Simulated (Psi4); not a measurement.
**CuF (fluorocopper): B3LYP/6-31G(d) (spherical functions)**

What is the vertical ionisation energy of CuF (fluorocopper) at B3LYP/6-31G* (spherical functions)? 

Program for the calculation: Psi4 1.11.

1 further run of the same task is left out (set aside as unsound or not needed).

**The experiment to reproduce.**

From NIST CCCBDB, for the gas: dipole moment 5.77 D.

The results are compared with them further down.

### Step 1. The molecule

The species is CuF (2 atoms), meant as a singlet with charge 0. As SMILES, `[F][Cu]`. The shape is that of a PBE0-D4/def2-TZVP optimisation.

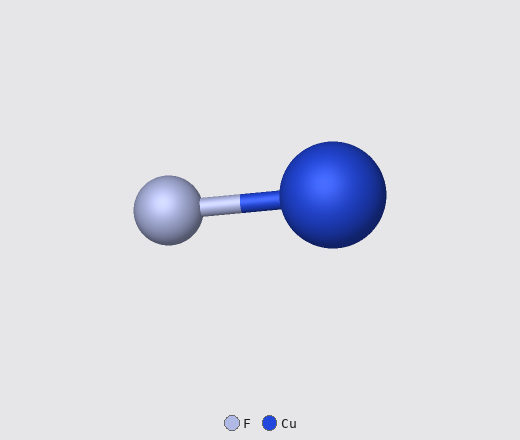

The structure, seen from a chosen angle (fluorine light blue, copper blue).

### Step 2. A single-point energy at B3LYP/6-31G(d) (spherical functions)

The input, cuf.xyz:

```xyz
2
CuF
F      0.751010    -0.268940     0.377080
Cu    -0.751010     0.268940    -0.377080
```

The input, run_ase.py:

```python
import numpy as np
from ase.calculators.psi4 import Psi4
from ase.io import read

atoms = read('cuf.xyz')
calc = Psi4(atoms=atoms, method='b3lyp', basis='6-31G*', memory='2200MB', num_threads=1, charge=0, multiplicity=1, label='psi4-calc', reference='rks')
calc.psi4.set_options({'puream': True, 'e_convergence': 1e-09, 'd_convergence': 1e-08, 'scf_type': 'pk', 'dft_radial_points': 99, 'dft_spherical_points': 590})
atoms.calc = calc

print(f'energy: {atoms.get_potential_energy():.6f} eV')
```

On the command line:

```console
python run_ase.py
```

psi4-calc.dat:

```text
[...]
  Running in c1 symmetry.
[...]
  Nuclear repulsion =   78.265944935116735
[...]
  Multiplicity = 1
[...]
  Nalpha       = 19
  Nbeta        = 19
[...]
    Number of basis functions: 48
[...]
   @RKS iter   1: -1737.59141822015545   -1.99330e-01   6.54782e-02 DIIS/ADIIS
[...]
   @RKS iter  13: -1740.05635279339458   -5.25233e-11   8.01344e-09 DIIS
[...]
    Orbital Energies [Eh]
    ---------------------
    Doubly Occupied:
       1A   -322.981181     2A    -38.809122     3A    -34.023877
       4A    -34.012357     5A    -34.012357     6A    -24.598766
       7A     -4.285018     8A     -2.796605     9A     -2.769564
      10A     -2.769564    11A     -1.050967    12A     -0.370636
      13A     -0.331057    14A     -0.331057    15A     -0.242905
      16A     -0.242905    17A     -0.237762    18A     -0.237762
      19A     -0.224938
[...]
  @RKS Final Energy: -1740.05635279339458
   => Energetics <=
    Nuclear Repulsion Energy =             78.2659449351167353
    One-Electron Energy =               -2583.7790307567515811
    Two-Electron Energy =                 828.1097919966537120
    DFT Exchange-Correlation Energy =     -62.6530589684133190
    Empirical Dispersion Energy =           0.0000000000000000
    VV10 Nonlocal Energy =                  0.0000000000000000
    Total Energy =                      -1740.0563527933943533
[...]
 Multipole Moments:
 ------------------------------------------------------------------------------------
     Multipole            Electronic (a.u.)      Nuclear  (a.u.)        Total (a.u.)
 ------------------------------------------------------------------------------------
 L = 1.  Multiply by 2.5417464519 to convert [e a0] to [Debye]
 Dipole X            :         -1.9096513            0.5339746           -1.3756767
 Dipole Y            :          0.6838546           -0.1912187            0.4926359
 Dipole Z            :         -0.9588305            0.2681071           -0.6907234
 Magnitude           :                                                    1.6162535
[...]
```

On the terminal:

```text
energy: -47349.345120 eV
```

Run time: 10 s. Hardware: 1 thread of Intel Xeon at 2.50GHz (Skylake/Cascade Lake), shared host; peak memory 0.4 GiB.

### Step 3. The doublet cation: energy and gradient at UB3LYP/6-31G(d) (spherical functions)

The input, job.dat:

```
memory 2200 mb

molecule geom {
  1 2
  F      0.751010    -0.268940     0.377080
  Cu    -0.751010     0.268940    -0.377080
  symmetry c1
}

set basis 6-31G*
set reference uks
set puream true
set e_convergence 1e-09
set d_convergence 1e-08
set scf_type pk
set dft_radial_points 99
set dft_spherical_points 590
set maxiter 100

e = gradient('b3lyp')
print_variables()
```

On the command line:

```console
psi4 job.dat job.out -n 1
```

job.out:

```text
[...]
  Running in c1 symmetry.
[...]
  Nuclear repulsion =   78.265944935116750
[...]
  Multiplicity = 2
[...]
  Nalpha       = 19
  Nbeta        = 18
[...]
    Number of basis functions: 48
[...]
   @UKS iter   1: -1736.99096715794190    4.01121e-01   6.70418e-02 ADIIS/DIIS
[...]
   @UKS iter  24: -1739.68427310565517    4.54747e-12   3.16294e-09 DIIS
[...]
   @S^2 Observed:                7.509624279E-01
[...]
    Orbital Energies [Eh]
    ---------------------
    Alpha Occupied:
       1A   -323.540763     2A    -39.385454     3A    -34.604718
       4A    -34.604718     5A    -34.559420     6A    -24.886492
       7A     -4.859089     8A     -3.377203     9A     -3.377203
      10A     -3.292013    11A     -1.335973    12A     -0.859568
      13A     -0.814051    14A     -0.782598    15A     -0.782598
      16A     -0.777878    17A     -0.620016    18A     -0.587794
      19A     -0.587794
    Alpha Virtual:
      20A     -0.432500    21A     -0.251957    22A     -0.251957
      23A     -0.156999    24A     -0.083039    25A     -0.018921
[...]
  @UKS Final Energy: -1739.68427310565517
   => Energetics <=
    Nuclear Repulsion Energy =             78.2659449351167495
    One-Electron Energy =               -2565.9749693563844630
    Two-Electron Energy =                 810.2957965670005933
    DFT Exchange-Correlation Energy =     -62.2710452513878394
    Empirical Dispersion Energy =           0.0000000000000000
    VV10 Nonlocal Energy =                  0.0000000000000000
    Total Energy =                      -1739.6842731056549383
[...]
 Multipole Moments:
 ------------------------------------------------------------------------------------
     Multipole            Electronic (a.u.)      Nuclear  (a.u.)        Total (a.u.)
 ------------------------------------------------------------------------------------
 L = 1.  Multiply by 2.5417464519 to convert [e a0] to [Debye]
 Dipole X            :          0.0000001           -0.0000000            0.0000001
 Dipole Y            :          0.0000001            0.0000000            0.0000001
 Dipole Z            :         -2.8847853            0.6273555           -2.2574298
 Magnitude           :                                                    2.2574298
[...]
  -Total Gradient:
     Atom            X                  Y                   Z
    ------   -----------------  -----------------  -----------------
       1        0.000000020838     0.000000027872     0.024875074182
       2       -0.000000020838    -0.000000027872    -0.024877095097
[...]
```

Wall time 25 s (1 thread of Intel Xeon at 2.50GHz (Skylake/Cascade Lake), shared host); peak memory 0.36 GiB.

### Step 4. Summary of results

Level: B3LYP/6-31G* (spherical functions).

| quantity | value |
| --- | --- |
| singlet CuF: total energy | -1740.05635 Eh |
| singlet CuF: dipole moment | 4.11 D |
| singlet CuF: HOMO energy | -6.12 eV |
| singlet CuF: LUMO energy | -3.05 eV |
| singlet CuF: HOMO–LUMO gap | 3.07 eV |
| doublet cation: total energy | -1739.68427 Eh |
| doublet cation: HOMO energy (highest over α and β) | -15.98 eV |
| doublet cation: LUMO energy (lowest over α and β) | -15.17 eV |
| doublet cation: ⟨S²⟩ | 0.751 |
| doublet cation: largest force on an atom | 1.279 eV/Å |
| vertical ionisation energy (to the doublet cation) | 10.125 eV |

What this shows: The vertical ionisation energy comes to 10.12 eV (233 kcal/mol). The negative HOMO energy of the first species, 6.12 eV, lies 4.00 eV below that difference. At B3LYP/6-31G*: Experiment gives 5.77 D for the dipole moment (NIST CCCBDB), so the computed value is 1.66 D (29 %) too low.
